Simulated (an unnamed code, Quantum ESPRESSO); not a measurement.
# KTaO3 (Pm-3m): functionals and potentials for phonons, part 2 of 4

Wanted: the same phonon run on KTaO3 (Pm-3m) at several levels.

Quantum ESPRESSO 7.5; DFT LDA, scalar-relativistic, plane waves, PseudoDojo norm-conserving pseudopotentials.

So far. Step 2 (A probe with smearing): A gap of 2.1 eV opens on this mesh, so the crystal is taken as an insulator; the start stands at -7.6 GPa. Step 4 (Self-consistent run for the response): The cell stands at -0.029 GPa, close enough for phonons.

### Step 5. Linear response at Γ

At q = 0 one unit cell holds all displacements; symmetry groups them into irreducible representations that are solved one by one. The response to a field gives ε∞ and the Born charges, which polar modes need.

Input file ph.in:

```
phonons
&inputph
   prefix = 'x'
   outdir = './tmp'
   fildyn = 'g.dyn'
   tr2_ph = 1.0d-18
   epsil = .true.
/
0.000000000000 0.000000000000 0.000000000000
```

Launch:

```bash
OMP_NUM_THREADS=1 mpirun -n 8 ph.x -nk 8 -in ph.in > ph.out
```

The program printed:

```text
[banners, grids, parts of the stress and lines that vanish by symmetry left out]
[banner, memory and clock lines left out]
Program PHONON v.7.5

     ./tmp/x.save/

     IMPORTANT: XC functional enforced from input :
     Exchange-correlation= PW
                           (   1   4   0   0   0   0   0)
     Any further DFT definition will be discarded
     Please, verify this is what you really want

     G-vector sticks info

     Reading collected, re-writing distributed wavefunctions in ./tmp/

     Number and degeneracy of irreps per q-point
       N         xq(1)         xq(2)         xq(3)   N irreps
       1   0.000000000   0.000000000   0.000000000       5
        3   3   3   3   3

     Calculation of q =    0.0000000   0.0000000   0.0000000

     phonons

     bravais-lattice index     =            0
     lattice parameter (alat)  =       7.4428  a.u.
     unit-cell volume          =     412.2983 (a.u.)^3
     number of atoms/cell      =            5
     number of atomic types    =            3
     kinetic-energy cut-off    =      84.0000  Ry
     charge density cut-off    =     336.0000  Ry
     convergence threshold     =      1.0E-18
     beta                      =       0.7000
     number of iterations used =            4
     Exchange-correlation= PW
                           (   1   4   0   0   0   0   0)

     celldm(1)=    7.44281  celldm(2)=    0.00000  celldm(3)=    0.00000
     celldm(4)=    0.00000  celldm(5)=    0.00000  celldm(6)=    0.00000

     crystal axes: (cart. coord. in units of alat)
               a(1) = (  1.0000  0.0000  0.0000 )
               a(2) = (  0.0000  1.0000  0.0000 )
               a(3) = (  0.0000  0.0000  1.0000 )

     reciprocal axes: (cart. coord. in units 2 pi/alat)
               b(1) = (  1.0000  0.0000  0.0000 )
               b(2) = (  0.0000  1.0000  0.0000 )
               b(3) = (  0.0000  0.0000  1.0000 )

     Atoms inside the unit cell:

     Cartesian axes

     site n.  atom      mass           positions (alat units)
        1  K      39.0983   tau(    1) = (    0.50000    0.50000    0.50000  )
        2  Ta    180.9479   tau(    2) = (    0.00000    0.00000    0.00000  )
        3  O      15.9990   tau(    3) = (    0.50000    0.00000    0.00000  )
        4  O      15.9990   tau(    4) = (    0.00000    0.50000    0.00000  )
        5  O      15.9990   tau(    5) = (    0.00000    0.00000    0.50000  )

     Computing dynamical matrix for
                    q = (   0.0000000   0.0000000   0.0000000 )

     49 Sym.Ops. (with q -> -q+G )

     G cutoff =  471.4698  (  42931 G-vectors)     FFT grid: ( 45, 45, 45)
     number of k points=    20
                       cart. coord. in units 2pi/alat
        k(    1) = (   0.0000000   0.0000000   0.0000000), wk =   0.0092593
        k(    2) = (   0.0000000   0.0000000   0.1666667), wk =   0.0555556
        k(    3) = (   0.0000000   0.0000000   0.3333333), wk =   0.0555556
        [... further k-points left out ...]

     PseudoPot. # 1 for K  read from file:
     ./pseudo/K.upf
     Pseudo is Norm-conserving + core correction, Zval =  9.0

     PseudoPot. # 2 for Ta read from file:
     ./pseudo/Ta.upf
     Pseudo is Norm-conserving + core correction, Zval = 13.0

     PseudoPot. # 3 for O  read from file:
     ./pseudo/O.upf
     Pseudo is Norm-conserving + core correction, Zval =  6.0

     Mode symmetry, O_h (m-3m)  point group:

     Electric field:
     Dielectric constant
     Born effective charges as d Force / d E

     Atomic displacements:
     There are    5 irreducible representations

     Representation     1      3 modes -  To be done

     Representation     2      3 modes -  To be done

     Representation     3      3 modes -  To be done

     Representation     4      3 modes -  To be done

     Representation     5      3 modes -  To be done

     Alpha used in Ewald sum =   2.8000

     Electric Fields Calculation

      iter #   1   av.it.:   7.9
      thresh= 1.000E-02 alpha_mix =  0.700 |ddv_scf|^2 =  2.330E-08

      [... iterations left out ...]
      iter #   9   av.it.:  15.1
      thresh= 2.922E-10 alpha_mix =  0.700 |ddv_scf|^2 =  2.012E-19

     End of electric fields calculation

          Dielectric constant in cartesian axis

          (       5.438387937       0.000000000       0.000000000 )
          (       0.000000000       5.438387937       0.000000000 )
          (       0.000000000       0.000000000       5.438387937 )

          Effective charges (d Force / dE) in cartesian axis without acoustic sum rule applied (asr)

           atom    1  K     Mean Z*:        1.15459
      Ex  (        1.15459        0.00000        0.00000 )
      Ey  (        0.00000        1.15459        0.00000 )
      Ez  (        0.00000        0.00000        1.15459 )
           atom    2  Ta    Mean Z*:        8.72003
      Ex  (        8.72003        0.00000        0.00000 )
      Ey  (        0.00000        8.72003        0.00000 )
      Ez  (        0.00000        0.00000        8.72003 )
           atom    3  O     Mean Z*:       -3.30103
      Ex  (       -6.49529        0.00000        0.00000 )
      Ey  (        0.00000       -1.70390        0.00000 )
      Ez  (        0.00000        0.00000       -1.70390 )
           atom    4  O     Mean Z*:       -3.30103
      Ex  (       -1.70390        0.00000        0.00000 )
      Ey  (        0.00000       -6.49529        0.00000 )
      Ez  (        0.00000        0.00000       -1.70390 )
           atom    5  O     Mean Z*:       -3.30103
      Ex  (       -1.70390        0.00000        0.00000 )
      Ey  (        0.00000       -1.70390        0.00000 )
      Ez  (        0.00000        0.00000       -6.49529 )

          Effective charges Sum: Mean:       -0.02847
             -0.02847        0.00000        0.00000
              0.00000       -0.02847        0.00000
              0.00000        0.00000       -0.02847

          Effective charges (d Force / dE) in cartesian axis with asr applied:
           atom    1  K     Mean Z*:        1.16028
      E*x (        1.16028        0.00000        0.00000 )
      E*y (        0.00000        1.16028        0.00000 )
      E*z (        0.00000        0.00000        1.16028 )
           atom    2  Ta    Mean Z*:        8.72572
      E*x (        8.72572        0.00000        0.00000 )
      E*y (        0.00000        8.72572        0.00000 )
      E*z (        0.00000        0.00000        8.72572 )
           atom    3  O     Mean Z*:       -3.29534
      E*x (       -6.48960        0.00000        0.00000 )
      E*y (        0.00000       -1.69820        0.00000 )
      E*z (        0.00000        0.00000       -1.69820 )
           atom    4  O     Mean Z*:       -3.29534
      E*x (       -1.69820        0.00000        0.00000 )
      E*y (        0.00000       -6.48960        0.00000 )
      E*z (        0.00000        0.00000       -1.69820 )
           atom    5  O     Mean Z*:       -3.29534
      E*x (       -1.69820        0.00000        0.00000 )
      E*y (        0.00000       -1.69820        0.00000 )
      E*z (        0.00000        0.00000       -6.48960 )

     Representation #   1 modes #   1   2   3

     Self-consistent Calculation

      iter #   1   av.it.:   8.1
      thresh= 1.000E-02 alpha_mix =  0.700 |ddv_scf|^2 =  5.802E-07

      [... iterations left out ...]
      iter #   9   av.it.:  15.6
      thresh= 1.412E-10 alpha_mix =  0.700 |ddv_scf|^2 =  9.254E-20

     End of self-consistent calculation

     Convergence has been achieved

     Representation #   2 modes #   4   5   6

     Self-consistent Calculation

      iter #   1   av.it.:   8.7
      thresh= 1.000E-02 alpha_mix =  0.700 |ddv_scf|^2 =  1.369E-06

      [... iterations left out ...]
      iter #   9   av.it.:  15.2
      thresh= 2.477E-10 alpha_mix =  0.700 |ddv_scf|^2 =  1.971E-19

     End of self-consistent calculation

     Convergence has been achieved

     Representation #   3 modes #   7   8   9

     Self-consistent Calculation

      iter #   1   av.it.:   7.1
      thresh= 1.000E-02 alpha_mix =  0.700 |ddv_scf|^2 =  6.395E-07

      [... iterations left out ...]
      iter #   8   av.it.:  15.3
      thresh= 6.458E-10 alpha_mix =  0.700 |ddv_scf|^2 =  2.439E-19

     End of self-consistent calculation

     Convergence has been achieved

     Representation #   4 modes #  10  11  12

     Self-consistent Calculation

      iter #   1   av.it.:   8.0
      thresh= 1.000E-02 alpha_mix =  0.700 |ddv_scf|^2 =  7.374E-07

      [... iterations left out ...]
      iter #   9   av.it.:  15.3
      thresh= 1.807E-10 alpha_mix =  0.700 |ddv_scf|^2 =  1.557E-19

     End of self-consistent calculation

     Convergence has been achieved

     Representation #   5 modes #  13  14  15

     Self-consistent Calculation

      iter #   1   av.it.:   8.1
      thresh= 1.000E-02 alpha_mix =  0.700 |ddv_scf|^2 =  2.331E-07

      [... iterations left out ...]
      iter #   7   av.it.:  16.2
      thresh= 2.437E-10 alpha_mix =  0.700 |ddv_scf|^2 =  3.908E-20

     End of self-consistent calculation

     Convergence has been achieved

     Number of q in the star =    1
     List of q in the star:
          1   0.000000000   0.000000000   0.000000000

          Dielectric constant in cartesian axis

          (       5.438387937       0.000000000       0.000000000 )
          (       0.000000000       5.438387937       0.000000000 )
          (       0.000000000       0.000000000       5.438387937 )

          Effective charges (d Force / dE) in cartesian axis without acoustic sum rule applied (asr)

           atom    1  K     Mean Z*:        1.15459
      Ex  (        1.15459        0.00000        0.00000 )
      Ey  (        0.00000        1.15459        0.00000 )
      Ez  (        0.00000        0.00000        1.15459 )
           atom    2  Ta    Mean Z*:        8.72003
      Ex  (        8.72003        0.00000        0.00000 )
      Ey  (        0.00000        8.72003        0.00000 )
      Ez  (        0.00000        0.00000        8.72003 )
           atom    3  O     Mean Z*:       -3.30103
      Ex  (       -6.49529        0.00000        0.00000 )
      Ey  (        0.00000       -1.70390        0.00000 )
      Ez  (        0.00000        0.00000       -1.70390 )
           atom    4  O     Mean Z*:       -3.30103
      Ex  (       -1.70390        0.00000        0.00000 )
      Ey  (        0.00000       -6.49529        0.00000 )
      Ez  (        0.00000        0.00000       -1.70390 )
           atom    5  O     Mean Z*:       -3.30103
      Ex  (       -1.70390        0.00000        0.00000 )
      Ey  (        0.00000       -1.70390        0.00000 )
      Ez  (        0.00000        0.00000       -6.49529 )

          Effective charges Sum: Mean:       -0.02847
             -0.02847        0.00000        0.00000
              0.00000       -0.02847        0.00000
              0.00000        0.00000       -0.02847

          Effective charges (d Force / dE) in cartesian axis with asr applied:
           atom    1  K     Mean Z*:        1.16028
      E*x (        1.16028        0.00000        0.00000 )
      E*y (        0.00000        1.16028        0.00000 )
      E*z (        0.00000        0.00000        1.16028 )
           atom    2  Ta    Mean Z*:        8.72572
      E*x (        8.72572        0.00000        0.00000 )
      E*y (        0.00000        8.72572        0.00000 )
      E*z (        0.00000        0.00000        8.72572 )
           atom    3  O     Mean Z*:       -3.29534
      E*x (       -6.48960        0.00000        0.00000 )
      E*y (        0.00000       -1.69820        0.00000 )
      E*z (        0.00000        0.00000       -1.69820 )
           atom    4  O     Mean Z*:       -3.29534
      E*x (       -1.69820        0.00000        0.00000 )
      E*y (        0.00000       -6.48960        0.00000 )
      E*z (        0.00000        0.00000       -1.69820 )
           atom    5  O     Mean Z*:       -3.29534
      E*x (       -1.69820        0.00000        0.00000 )
      E*y (        0.00000       -1.69820        0.00000 )
      E*z (        0.00000        0.00000       -6.48960 )

     Diagonalizing the dynamical matrix

     q = (    0.000000000   0.000000000   0.000000000 )

 **************************************************************************
     freq (    1) =      -0.031109 [THz] =      -1.037673 [cm-1]
     freq (    2) =      -0.031109 [THz] =      -1.037673 [cm-1]
     freq (    3) =      -0.031109 [THz] =      -1.037673 [cm-1]
     freq (    4) =       2.743131 [THz] =      91.500997 [cm-1]
     freq (    5) =       2.743131 [THz] =      91.500997 [cm-1]
     freq (    6) =       2.743131 [THz] =      91.500997 [cm-1]
     freq (    7) =       5.527541 [THz] =     184.378922 [cm-1]
     freq (    8) =       5.527541 [THz] =     184.378922 [cm-1]
     freq (    9) =       5.527541 [THz] =     184.378922 [cm-1]
     freq (   10) =       7.460712 [THz] =     248.862579 [cm-1]
     freq (   11) =       7.460712 [THz] =     248.862579 [cm-1]
     freq (   12) =       7.460712 [THz] =     248.862579 [cm-1]
     freq (   13) =      16.652964 [THz] =     555.483091 [cm-1]
     freq (   14) =      16.652964 [THz] =     555.483091 [cm-1]
     freq (   15) =      16.652964 [THz] =     555.483091 [cm-1]
 **************************************************************************

     Mode symmetry, O_h (m-3m)  point group:

     freq (   1-   3) =         -1.0  [cm-1]   --> T_1u G_15  G_4- I
     freq (   4-   6) =         91.5  [cm-1]   --> T_1u G_15  G_4- I
     freq (   7-   9) =        184.4  [cm-1]   --> T_1u G_15  G_4- I
     freq (  10-  12) =        248.9  [cm-1]   --> T_2u G_25  G_5-
     freq (  13-  15) =        555.5  [cm-1]   --> T_1u G_15  G_4- I
```

Hardware: 8 MPI ranks of Arm Neoverse V1, shared host.

This step gave:

```yaml
miss_of_the_charge_sum_rule: 0.02847 e
largest_acoustic_frequency_at_the_zone_centre_before_the_sum_rule: -1.04 cm⁻¹
highest_optical_zone_centre_mode_no_lo_to_term: 555.5 cm⁻¹
lowest_optical_zone_centre_mode: 91.5 cm⁻¹
mean_high_frequency_dielectric_constant: 5.438
largest_born_charge_in_size_third_of_the_trace: 8.72 e
```

Born charge (rows field, columns displacement), before the sum rule (e), principal values of the symmetric part by kind of site:

```
atom  atoms with these values    low  middle   high   mean
  K1                        1   1.15    1.15   1.15   1.15
 Ta2                        1   8.72    8.72   8.72   8.72
  O3                        3  -6.50   -1.70  -1.70  -3.30
```

In full for Ta2:

```
8.72 0.00 0.00
0.00 8.72 0.00
0.00 0.00 8.72
```

High-frequency dielectric tensor:

```
5.44 0.00 0.00
0.00 5.44 0.00
0.00 0.00 5.44
```

The acoustic modes at Γ come out as far as 1.0 cm⁻¹ from zero, where they should vanish, a small numerical error; the Born charges miss their sum rule by 0.028 e, which is fair.

### Step 6. Zone-centre analysis

A rigid shift of the crystal must cost nothing, but grids and finite bases break this; the acoustic sum rule is imposed before the matrix is diagonalised again. With Born charges the intensities follow, and the static dielectric tensor.

Input file dynmat.in:

```
&input
   fildyn = 'g.dyn'
   asr = 'simple'
   fileig = 'dynmat.eig'
   lperm = .true.
/
```

Launch:

```bash
dynmat.x -in dynmat.in > dynmat.out
```

The program printed:

```text
[banner, memory and clock lines left out]
Program DYNMAT v.7.5

     Reading Dynamical Matrix from file g.dyn
     ...Force constants read
     ...epsilon and Z* read
     A direction for q was not specified:TO-LO splitting will be absent

     Polarizability (A^3 units)
     multiply by 0.403313 for Clausius-Mossotti correction
        21.578953    0.000000    0.000000
         0.000000   21.578953    0.000000
         0.000000    0.000000   21.578953

     IR activities are in (D/A)^2/amu units

# mode   [cm-1]    [THz]      IR
    1     -0.00   -0.0000    0.0000
    2     -0.00   -0.0000    0.0000
    3      0.00    0.0000    0.0000
    4     91.54    2.7443   45.7516
    5     91.54    2.7443   45.7516
    6     91.54    2.7443   45.7516
    7    184.39    5.5279    5.4716
    8    184.39    5.5279    5.4716
    9    184.39    5.5279    5.4716
   10    248.93    7.4627    0.0000
   11    248.93    7.4627    0.0000
   12    248.93    7.4627    0.0000
   13    555.45   16.6520   28.3274
   14    555.45   16.6520   28.3274
   15    555.45   16.6520   28.3274

Electronic dielectric permittivity tensor (relative, adimensional)
         5.438388    0.000000    0.000000
         0.000000    5.438388    0.000000
         0.000000    0.000000    5.438388

 ... with zone-center polar mode contributions
       204.864833   -0.000000    0.000000
        -0.000000  204.864833   -0.000000
         0.000000   -0.000000  204.864833

[end of the log left out, with the tail of the file of modes that dynmat.x writes under the same name]
```

Numbers from this step:

```
lowest optical zone-centre mode : 91.54 cm⁻¹
mean static dielectric constant : 204.9
```

Unit eigenvectors of the mass-weighted matrix after the sum rule; no LO-TO term. Modes at Γ, with each element's share of the kinetic energy:

```
mode  frequency (cm⁻¹)  symmetry  K %  Ta %  O %
   1               0.0  acoustic   15    68   18
   2               0.0  acoustic   15    68   18
   3               0.0  acoustic   15    68   18
   4              91.5       T1u    4    27   70
   5              91.5       T1u    4    27   70
   6              91.5       T1u    4    27   70
   7             184.4       T1u   82     6   13
   8             184.4       T1u   82     6   13
   9             184.4       T1u   82     6   13
  10             248.9       T2u    0     0  100
  11             248.9       T2u    0     0  100
  12             248.9       T2u    0     0  100
  13             555.4       T1u    0     0  100
  14             555.4       T1u    0     0  100
  15             555.4       T1u    0     0  100
```

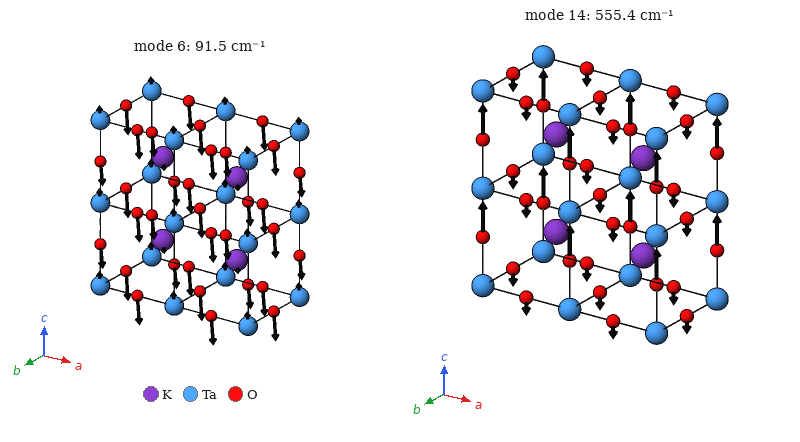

Displacement patterns of modes 6 and 14 at Γ; arrows are exaggerated. 2×1×2 cells are drawn. Some periodic images of atoms are drawn too.

Degenerate modes summed, no LO-TO term. Infrared lines, with heights relative to the strongest:

```
position (cm⁻¹)  lines merged  label  IR intensity, relative
             92             3    T1u                     100
            184             3    T1u                      12
            249             3    T2u                     0.0
            555             3    T1u                      62
```

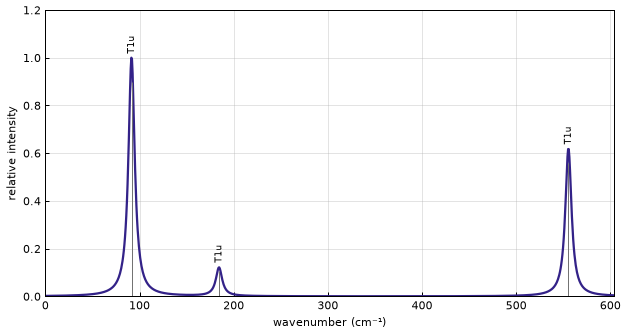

The infrared spectrum, broadened with Lorentzians of width 8 cm⁻¹; bars mark the lines.

Static dielectric tensor (ions relaxed, fixed cell):

```
204.9   0.0   0.0
  0.0 204.9   0.0
  0.0   0.0 204.9
```

The rule moves no optical mode by more than 0.1 cm⁻¹.

### Step 7. The LO-TO splitting (1 0 0)

A longitudinal polar mode sets up a macroscopic field that stiffens it; the term hangs on the direction from which q goes to zero.

Input file dynmat.in:

```
&input
   fildyn = 'g.dyn'
   asr = 'simple'
   fileig = 'dynmat.eig'
   q(1) = 1.0
   q(2) = 0.0
   q(3) = 0.0
/
```

Launch:

```bash
dynmat.x -in dynmat.in > dynmat.out
```

The program printed:

```text
[banner, memory and clock lines left out]
Program DYNMAT v.7.5

     Reading Dynamical Matrix from file g.dyn
     ...Force constants read
     ...epsilon and Z* read

     Polarizability (A^3 units)
     multiply by 0.403313 for Clausius-Mossotti correction
        21.578953    0.000000    0.000000
         0.000000   21.578953    0.000000
         0.000000    0.000000   21.578953

     IR activities are in (D/A)^2/amu units

# mode   [cm-1]    [THz]      IR
    1      0.00    0.0000    0.0000
    2      0.00    0.0000    0.0000
    3      0.00    0.0000    0.0000
    4     91.54    2.7443   45.7516
    5     91.54    2.7443   45.7516
    6    175.82    5.2710    0.0365
    7    184.39    5.5279    5.4716
    8    184.39    5.5279    5.4716
    9    248.93    7.4627    0.0000
   10    248.93    7.4627    0.0000
   11    248.93    7.4627    0.0000
   12    399.54   11.9779    6.6964
   13    555.45   16.6520   28.3274
   14    555.45   16.6520   28.3274
   15    819.14   24.5573   72.8178

[end of the log left out, with the tail of the file of modes that dynmat.x writes under the same name]
```

This step gave:

| Item | Value |
| --- | --- |
| highest mode moved by the LO-TO term | 819.1 cm⁻¹ |

Zone-centre frequencies as printed; negative means imaginary. Modes:

```
mode  frequency (cm⁻¹)
   1                 0
   2                 0
   3                 0
   4             91.54
   5             91.54
   6             175.8
   7             184.4
   8             184.4
   9             248.9
  10             248.9
  11             248.9
  12             399.5
  13             555.5
  14             555.5
  15             819.1
```

The field moves 3 modes; the highest of them now lies at 819 cm⁻¹, where the highest that moved away lay at 556.

(Part 2 of 4 ends here.)

[Host names and launcher messages were left out of these logs when they were recorded.]

[Logs are printed without paths, hosts, clocks, repeated set-up lines and the standing remarks that a program may print on its own settings, such as how far it seeks lower states.]

[Hosts, paths, dates, database ids (printed as entryN), source tags and the programs' standing remarks are cut or masked in the printed files.]
